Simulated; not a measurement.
# CH4 (triplet): one geometry, many settings at distance H1–H2 along a hydrogen transfer = 1.193 Å

What do other methods and options give for CH4 (triplet) at this geometry, and how long do they take?

The runs use an electronic-structure code, Gaussian basis; the settings change from run to run.

7 further runs of the same task are left out: 5 that didn't finish, 2 set aside as unsound or not needed.

### Step 1. What is computed

The geometry derives from fragments relaxed apart (PBE0/def2-TZVP) and kept rigid, so it is no stationary point. A hydrogen atom is moved between rigid fragments.

5 atoms, charge 0, spin multiplicity 3.

Atoms are counted from 1 here; the program's logs count them from 0.

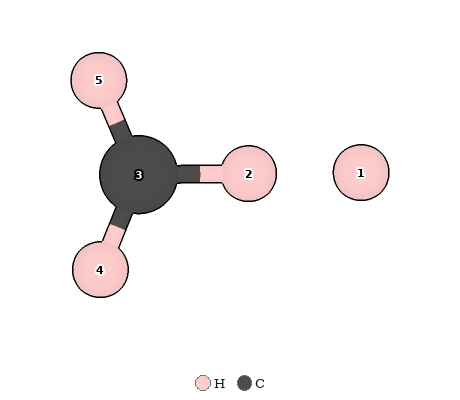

The structure; hydrogen pink, carbon dark grey; atoms are numbered from 1 in the order of the file.

As a file:

```xyz
5
CH4
H    -2.1887    0.0000    0.0000
H    -0.9957    0.0000    0.0000
C     0.1693    0.0000    0.0000
H     0.5837    0.0000    0.9962
H     0.5837    0.0000   -0.9962
```

### Step 2. CASCI(2,5)/6-31G*

in.yaml

```yaml
crystal:
  periodic: [false, false, false]
  atoms:
    - {symbol: H, position_ang: [-2.188733, 0.000000, 0.000000]}
    - {symbol: H, position_ang: [-0.995733, 0.000000, 0.000000]}
    - {symbol: C, position_ang: [0.169267, 0.000000, 0.000000]}
    - {symbol: H, position_ang: [0.583735, 0.000000, 0.996161]}
    - {symbol: H, position_ang: [0.583735, 0.000000, -0.996161]}
basis:
  gaussian: {orbitals: "6-31G*"}
magnetization: {spin_polarized: false, initial_magnetization: 2}
correlation: {active_space: {window: {electrons: 2, orbitals: 5}, fixed_orbitals: true, states: [{multiplicity: 3, weights: [1, 1]}]}}
accuracy: high
```

Run with:

```sh
$ dft run in.yaml --threads 1 --pin off --events-out ev --progress --plain --max-ram 2393MiB
```

What it wrote:

```text
Functional definition: HF
  name "HF"
  cite "Fock, Z. Phys. 61, 126 (1930) doi:10.1007/BF01340294"
  parent pbe
  exchange = exact_x
  correlation = 0
479 factors; integrals over basis functions are off by at most 2.9e-9 eV
mean field evaluation 1: about -1088.1998 eV, gradient 1.2e1 eV
mean field evaluation 2: about -1088.2002 eV, gradient 1.2e1 eV
mean field evaluation 4: about -1089.0048 eV, gradient 1.6e0 eV
mean field evaluation 8: about -1089.0322 eV, gradient 8.4e-5 eV
mean field -1089.03215378 eV, -40.0211934790 hartree, gradient 9.2e-9 eV, S^2 2.000000; 0 other end points of the search recorded, 0 dependent functions left out
reference -1089.03215378 eV, -40.0211934790 hartree; 6, 4 occupied and 17, 19 virtual orbitals, 479 factors
state -1089.03215378 eV, -40.0211934790 hartree
state -1080.07063048 eV, -39.6918635719 hartree
Total energy: -1084.55139213 eV, -39.8565285255 hartree
```

It took 0.09 s on 1 thread of AMD EPYC 9R45, shared host.

From the report: 6 determinants; active occupations (of the averaged states) 1.00, 0.50, 0.50, 0.00, 0.00.

### Step 3. CCSD(T)/6-31G

in.yaml

```yaml
crystal:
  periodic: [false, false, false]
  atoms:
    - {symbol: H, position_ang: [-2.188733, 0.000000, 0.000000]}
    - {symbol: H, position_ang: [-0.995733, 0.000000, 0.000000]}
    - {symbol: C, position_ang: [0.169267, 0.000000, 0.000000]}
    - {symbol: H, position_ang: [0.583735, 0.000000, 0.996161]}
    - {symbol: H, position_ang: [0.583735, 0.000000, -0.996161]}
basis:
  gaussian: {orbitals: 6-31G}
magnetization: {spin_polarized: true, initial_magnetization: 2}
hamiltonian: {xc: {name: PBE0}, pseudopotentials: {relativity: scalar}}
correlation: {method: ccsd_t, electrons: outside_noble_gas, diis_vectors: 12}
```

Launched as before.

What it wrote, cut to the lines that bear on the results:

```text
Functional definition: PBE0
  name "PBE0"
  cite "Adamo & Barone, J. Chem. Phys. 110, 6158 (1999) doi:10.1063/1.478522"
  cite "Perdew, Burke & Ernzerhof, Phys. Rev. Lett. 77, 3865 (1996) doi:10.1103/PhysRevLett.77.3865"
  parent pbe
[...]
255 factors; integrals over basis functions are off by at most 4.6e-4 eV
[...]
mean field -1095.88363877 eV, -40.2729809084 hartree, gradient 7.1e-6 eV, S^2 2.010526; 0 other end points of the search recorded, 0 dependent functions left out
1 core orbitals not correlated: weight in the atoms' cores, before any rotation towards them, 1.000 or more for the frozen orbitals, at most 0.000 for the correlated occupied ones
reference -1089.25048586 eV, -40.0292170350 hartree; 5, 3 occupied and 11, 13 virtual orbitals, 255 factors
second order -2.18430360 eV of doubles, -0.06602324 eV of singles
cycle   1  -2.58687252 eV  change   -3.4e-1 eV  update   4.0e-2
[...]
cycle   9  -2.75108903 eV  change   -1.9e-6 eV  update   5.5e-6
perturbative correction -0.03492607 eV, -0.0012835092 hartree
Total energy: -1092.03650096 eV, -40.1316012014 hartree
Relativity: scalar
```

It took 0.33 s on 1 thread of AMD EPYC 9R45, shared host.

From the report: ⟨S²⟩ of the determinant 2.011 (pure triplet: 2.00); correlation -2.7860 eV; T1 0.011; largest double amplitude 0.05. The orbitals are Kohn-Sham ones, so correlation energy and T1 don't compare with those on Hartree-Fock orbitals.

### Step 4. CCSD(T) on UHF/6-31G

in.yaml, as its differences from that of step 3:

```diff
@@ -11,3 +11,3 @@
 magnetization: {spin_polarized: true, initial_magnetization: 2}
-hamiltonian: {xc: {name: PBE0}, pseudopotentials: {relativity: scalar}}
-correlation: {method: ccsd_t, electrons: outside_noble_gas, diis_vectors: 12}
+correlation: {method: ccsd_t, electrons: outside_noble_gas}
+accuracy: high
```

Same command.

What it wrote, cut to the lines that bear on the results:

```text
Functional definition: HF
  name "HF"
  cite "Fock, Z. Phys. 61, 126 (1930) doi:10.1007/BF01340294"
  parent pbe
[...]
401 factors; integrals over basis functions are off by at most 2.9e-9 eV
[...]
mean field -1088.97806367 eV, -40.0192057040 hartree, gradient 1.7e-8 eV, S^2 2.032402; 1 other end points of the search recorded, 0 dependent functions left out
1 core orbitals not correlated: weight in the atoms' cores, before any rotation towards them, 1.000 or more for the frozen orbitals, at most 0.000 for the correlated occupied ones
reference -1088.97806367 eV, -40.0192057040 hartree; 5, 3 occupied and 11, 13 virtual orbitals, 401 factors
second order -2.10957412 eV of doubles, -0.00000000 eV of singles
cycle   1  -2.46340003 eV  change   -3.5e-1 eV  update   4.2e-2
[...]
cycle  20  -2.65172801 eV  change  -5.0e-10 eV  update  6.3e-10
perturbative correction -0.03272910 eV, -0.0012027721 hartree
Total energy: -1091.66252078 eV, -40.1178576831 hartree
```

Wall time 0.24 s (1 thread of AMD EPYC 9R45, shared host).

From the report: ⟨S²⟩ of the determinant 2.032 (pure triplet: 2.00); correlation -2.6845 eV; T1 0.010; largest double amplitude 0.05.

### Step 5. BCCD on ROHF/6-31G

in.yaml, as its differences from that of step 4:

```diff
@@ -10,4 +10,6 @@
   gaussian: {orbitals: 6-31G}
-magnetization: {spin_polarized: true, initial_magnetization: 2}
-correlation: {method: ccsd_t, electrons: outside_noble_gas}
+magnetization: {spin_polarized: false, initial_magnetization: 2}
+correlation: {method: bccd, electrons: outside_noble_gas}
 accuracy: high
+scf: {lower_state_search: light}
+output: {forces: true}
```

The command is unchanged.

What it wrote, cut to the lines that bear on the results:

```text
Functional definition: HF
  name "HF"
  cite "Fock, Z. Phys. 61, 126 (1930) doi:10.1007/BF01340294"
  parent pbe
[...]
401 factors; integrals over basis functions are off by at most 2.9e-9 eV
[...]
mean field -1088.74642768 eV, -40.0106932384 hartree, gradient 2.8e-8 eV, S^2 2.000000; 1 other end points of the search recorded, 0 dependent functions left out
[...]
1 core orbitals not correlated: weight in the atoms' cores, before any rotation towards them, 1.000 or more for the frozen orbitals, at most 0.000 for the correlated occupied ones
reference -1088.74642768 eV, -40.0106932384 hartree; 5, 3 occupied and 11, 13 virtual orbitals, 401 factors
second order -2.19645094 eV of doubles, -0.10232323 eV of singles
cycle   1  -2.71109446 eV  change   -4.1e-1 eV  update   4.8e-2
[...]
cycle  20  -2.88161811 eV  change  -3.4e-10 eV  update  9.8e-10
[...]
Total energy: -1091.62804579 eV, -40.1165907507 hartree
Atom 0 at    -2.188733     0.000000     0.000000 Å, force    -0.837453     0.000000     0.000000 eV/Å
Atom 1 at    -0.995733     0.000000     0.000000 Å, force     1.257440    -0.000000    -0.000000 eV/Å
Atom 2 at     0.169267     0.000000     0.000000 Å, force    -2.100824     0.000000    -0.000000 eV/Å
Atom 3 at     0.583735     0.000000     0.996161 Å, force     0.840419    -0.000000    -0.000723 eV/Å
Atom 4 at     0.583735     0.000000    -0.996161 Å, force     0.840419     0.000000     0.000723 eV/Å
Dipole moment:     0.082881     0.000000     0.000000 e Å
```

It took 0.36 s on 1 thread of AMD EPYC 9R45, shared host.

From the report: correlation -2.8816 eV; largest double amplitude 0.05.

### Step 6. CCSD/def2-mTZVP

in.yaml, as its differences from that of step 5:

```diff
@@ -9,7 +9,6 @@
 basis:
-  gaussian: {orbitals: 6-31G}
-magnetization: {spin_polarized: false, initial_magnetization: 2}
-correlation: {method: bccd, electrons: outside_noble_gas}
-accuracy: high
-scf: {lower_state_search: light}
+  gaussian: {orbitals: def2-mTZVP}
+magnetization: {spin_polarized: true, initial_magnetization: 2}
+hamiltonian: {xc: {name: PBE0}}
+correlation: {method: ccsd, electrons: valence}
 output: {forces: true}
```

The command is unchanged.

What it wrote, cut to the lines that bear on the results:

```text
Functional definition: PBE0
  name "PBE0"
  cite "Adamo & Barone, J. Chem. Phys. 110, 6158 (1999) doi:10.1063/1.478522"
  cite "Perdew, Burke & Ernzerhof, Phys. Rev. Lett. 77, 3865 (1996) doi:10.1103/PhysRevLett.77.3865"
  parent pbe
[...]
321 factors; integrals over basis functions are off by at most 1.2e-3 eV
[...]
mean field -1096.05631078 eV, -40.2793264876 hartree, gradient 3.7e-6 eV, S^2 2.011147; 0 other end points of the search recorded, 0 dependent functions left out
1 core orbitals not correlated: weight in the atoms' cores, before any rotation towards them, 1.000 or more for the frozen orbitals, at most 0.000 for the correlated occupied ones
reference -1089.47762556 eV, -40.0375642650 hartree; 5, 3 occupied and 25, 27 virtual orbitals, 321 factors
second order -3.34680896 eV of doubles, -0.10445141 eV of singles
cycle   1  -3.77316979 eV  change   -3.2e-1 eV  update   4.4e-2
[...]
cycle  10  -3.94075221 eV  change   -1.8e-6 eV  update   2.7e-6
[...]
Total energy: -1093.41837778 eV, -40.1823842377 hartree
Atom 0 at    -2.188733     0.000000     0.000000 Å, force    -0.849575    -0.000000     0.000000 eV/Å
Atom 1 at    -0.995733     0.000000     0.000000 Å, force     1.579143    -0.000000    -0.000000 eV/Å
Atom 2 at     0.169267     0.000000     0.000000 Å, force    -2.081377    -0.000000     0.000000 eV/Å
Atom 3 at     0.583735     0.000000     0.996161 Å, force     0.675904     0.000000    -0.299732 eV/Å
Atom 4 at     0.583735     0.000000    -0.996161 Å, force     0.675904    -0.000000     0.299732 eV/Å
Dipole moment:     0.082732     0.000000    -0.000000 e Å
```

It took 0.81 s on 1 thread of AMD EPYC 9R45, shared host.

From the report: ⟨S²⟩ of the determinant 2.011 (pure triplet: 2.00); correlation -3.9408 eV; T1 0.010; largest double amplitude 0.04. The orbitals are Kohn-Sham ones, so correlation energy and T1 don't compare with those on Hartree-Fock orbitals.

### Step 7. CISD/cc-pVDZ

in.yaml, as its differences from that of step 6:

```diff
@@ -9,6 +9,5 @@
 basis:
-  gaussian: {orbitals: def2-mTZVP}
-magnetization: {spin_polarized: true, initial_magnetization: 2}
-hamiltonian: {xc: {name: PBE0}}
-correlation: {method: ccsd, electrons: valence}
+  gaussian: {orbitals: cc-pVDZ}
+magnetization: {spin_polarized: false, initial_magnetization: 2}
+correlation: {active_space: {ras: {orbitals: [4, 2, 28], electrons: 10, max_holes: 2, max_particles: 2}, fixed_orbitals: true}}
 output: {forces: true}
```

Launched as before.

What it wrote, cut to the lines that bear on the results:

```text
Functional definition: HF
  name "HF"
  cite "Fock, Z. Phys. 61, 126 (1930) doi:10.1007/BF01340294"
  parent pbe
[...]
304 factors; integrals over basis functions are off by at most 1.4e-3 eV
[...]
mean field -1089.24157288 eV, -40.0288894887 hartree, gradient 1.5e-6 eV, S^2 2.000000; 0 other end points of the search recorded, 0 dependent functions left out
reference -1089.24157288 eV, -40.0288894887 hartree; 6, 4 occupied and 28, 30 virtual orbitals, 304 factors
state -1093.63877959 eV, -40.1904838548 hartree
[...]
Total energy: -1093.63877959 eV, -40.1904838548 hartree
Atom 0 at    -2.188733     0.000000     0.000000 Å, force    -0.689613     0.000000    -0.000000 eV/Å
Atom 1 at    -0.995733     0.000000     0.000000 Å, force     1.274139     0.000000     0.000000 eV/Å
Atom 2 at     0.169267     0.000000     0.000000 Å, force    -2.270141     0.000000     0.000000 eV/Å
Atom 3 at     0.583735     0.000000     0.996161 Å, force     0.842807    -0.000000     0.080413 eV/Å
Atom 4 at     0.583735     0.000000    -0.996161 Å, force     0.842807    -0.000000    -0.080413 eV/Å
Dipole moment:     0.084078    -0.000000    -0.000000 e Å
```

Wall time 1.1 s (1 thread of AMD EPYC 9R45, shared host).

From the report: 30,000 determinants.

### Step 8. FCI/STO-3G

in.yaml, as its differences from that of step 7:

```diff
@@ -9,5 +9,5 @@
 basis:
-  gaussian: {orbitals: cc-pVDZ}
+  gaussian: {orbitals: STO-3G}
 magnetization: {spin_polarized: false, initial_magnetization: 2}
-correlation: {active_space: {ras: {orbitals: [4, 2, 28], electrons: 10, max_holes: 2, max_particles: 2}, fixed_orbitals: true}}
+correlation: {method: fci, electrons: outside_noble_gas}
 output: {forces: true}
```

Launched as before.

What it wrote, cut to the lines that bear on the results:

```text
Functional definition: HF
  name "HF"
  cite "Fock, Z. Phys. 61, 126 (1930) doi:10.1007/BF01340294"
  parent pbe
[...]
124 factors; integrals over basis functions are off by at most 2.7e-8 eV
[...]
mean field -1075.07021171 eV, -39.5081015715 hartree, gradient 3.3e-6 eV, S^2 2.000000; 0 other end points of the search recorded, 0 dependent functions left out
[...]
1 core orbitals not correlated: weight in the atoms' cores, before any rotation towards them, 1.000 or more for the frozen orbitals, at most 0.000 for the correlated occupied ones
reference -1075.07021171 eV, -39.5081015715 hartree; 5, 3 occupied and 3, 5 virtual orbitals, 124 factors
state -1077.01168447 eV, -39.5794493796 hartree
[...]
Total energy: -1077.01168447 eV, -39.5794493796 hartree
Atom 0 at    -2.188733     0.000000     0.000000 Å, force    -0.786113    -0.000000    -0.000000 eV/Å
Atom 1 at    -0.995733     0.000000     0.000000 Å, force     1.024040    -0.000000    -0.000000 eV/Å
Atom 2 at     0.169267     0.000000     0.000000 Å, force    -2.803156    -0.000000     0.000000 eV/Å
Atom 3 at     0.583735     0.000000     0.996161 Å, force     1.282615     0.000000     0.487730 eV/Å
Atom 4 at     0.583735     0.000000    -0.996161 Å, force     1.282615     0.000000    -0.487730 eV/Å
Dipole moment:     0.007844    -0.000000    -0.000000 e Å
```

Wall time 0.21 s (1 thread of AMD EPYC 9R45, shared host).

From the report: 1,250 determinants, symmetry B1.

### Step 9. BCCD(T)/6-31G

in.yaml, as its differences from that of step 8:

```diff
@@ -9,5 +9,8 @@
 basis:
-  gaussian: {orbitals: STO-3G}
-magnetization: {spin_polarized: false, initial_magnetization: 2}
-correlation: {method: fci, electrons: outside_noble_gas}
+  gaussian: {orbitals: 6-31G}
+magnetization: {spin_polarized: true, initial_magnetization: 2}
+hamiltonian: {xc: {name: r2SCAN}}
+correlation: {method: bccd_t, electrons: outside_noble_gas}
+accuracy: high
+scf: {lower_state_search: off}
 output: {forces: true}
```

Same command.

What it wrote, cut to the lines that bear on the results:

```text
Functional definition: r2SCAN
  name "r2SCAN"
  cite "Furness, Kaplan, Ning, Perdew & Sun, J. Phys. Chem. Lett. 11, 8208 (2020) doi:10.1021/acs.jpclett.0c02405"
  cite "Furness, Kaplan, Ning, Perdew & Sun, J. Phys. Chem. Lett. 11, 9248 (2020) doi:10.1021/acs.jpclett.0c03077"
  parent r2scan
[...]
401 factors; integrals over basis functions are off by at most 2.9e-9 eV
[...]
mean field -1096.35353807 eV, -40.2902493888 hartree, gradient 1.0e-8 eV, S^2 2.012550; 0 other end points of the search recorded, 0 dependent functions left out
1 core orbitals not correlated: weight in the atoms' cores, before any rotation towards them, 1.000 or more for the frozen orbitals, at most 0.000 for the correlated occupied ones
reference -1088.85877302 eV, -40.0148218535 hartree; 5, 3 occupied and 11, 13 virtual orbitals, 401 factors
second order -2.18277930 eV of doubles, -0.06918709 eV of singles
cycle   1  -2.59327315 eV  change   -3.4e-1 eV  update   4.1e-2
[...]
cycle  20  -2.75762573 eV  change  -2.7e-10 eV  update  8.6e-10
perturbative correction -0.03409160 eV, -0.0012528431 hartree
[...]
Total energy: -1091.65049035 eV, -40.1174155729 hartree
Atom 0 at    -2.188733     0.000000     0.000000 Å, force    -0.833259    -0.000000     0.000000 eV/Å
Atom 1 at    -0.995733     0.000000     0.000000 Å, force     1.224908    -0.000000     0.000000 eV/Å
Atom 2 at     0.169267     0.000000     0.000000 Å, force    -2.089536     0.000000     0.000000 eV/Å
Atom 3 at     0.583735     0.000000     0.996161 Å, force     0.848944    -0.000000     0.025226 eV/Å
Atom 4 at     0.583735     0.000000    -0.996161 Å, force     0.848944     0.000000    -0.025226 eV/Å
Dipole moment:     0.083636    -0.000000     0.000000 e Å
Checks for a lower state left out: starts, cluster_reference, orbital_swaps, neighbouring_geometries, increment
```

Wall time 2 s (1 thread of AMD EPYC 9R45, shared host).

From the report: ⟨S²⟩ of the determinant 2.013 (pure triplet: 2.00); correlation -2.7917 eV; largest double amplitude 0.05.

### Step 10. The runs in one table

Where basis and cores are those of an earlier FCI/6-31G run (-1091.6723 eV), and the state is the same kind, the miss against it is given.

| level | correlated | functions | energy (eV) | from FCI (meV) | time |
| --- | --- | --- | --- | --- | --- |
| CASCI(2,5)/6-31G* (mean of several states) |  | 23 | -1084.5514 |  | 0.09 s |
| CCSD(T)/6-31G (on PBE0 orbitals, relativity set) | outside noble gas | 17 | -1092.0365 |  | 0.33 s |
| CCSD(T) on UHF/6-31G | outside noble gas | 17 | -1091.6625 | 9.8 | 0.24 s |
| BCCD on ROHF/6-31G | outside noble gas | 17 | -1091.6280 | 44.2 | 0.36 s |
| CCSD/def2-mTZVP (on PBE0 orbitals) | valence | 31 | -1093.4184 |  | 0.81 s |
| CISD/cc-pVDZ | all | 34 | -1093.6388 |  | 1.1 s |
| FCI/STO-3G | outside noble gas | 9 | -1077.0117 |  | 0.21 s |
| BCCD(T)/6-31G (on r2SCAN orbitals) | outside noble gas | 17 | -1091.6505 | 21.8 | 2 s |

### Step 11. Summary of results

| quantity | value |
| --- | --- |
| runs | 8 |
| quickest | CASCI(2,5)/6-31G* (mean of several states), 0.09 s |
| slowest | BCCD(T)/6-31G (on r2SCAN orbitals), 2 s |

Total energies in different bases, with other cores or another treatment of relativity can't be set against each other. BCCD(T)/6-31G (on r2SCAN orbitals) took 22 times as long as CASCI(2,5)/6-31G* (mean of several states); the jobs differ in more than the method. Among the correlated runs with a miss given, it spans +10 to +44 meV. Cores frozen from Kohn-Sham orbitals shift the total energy.
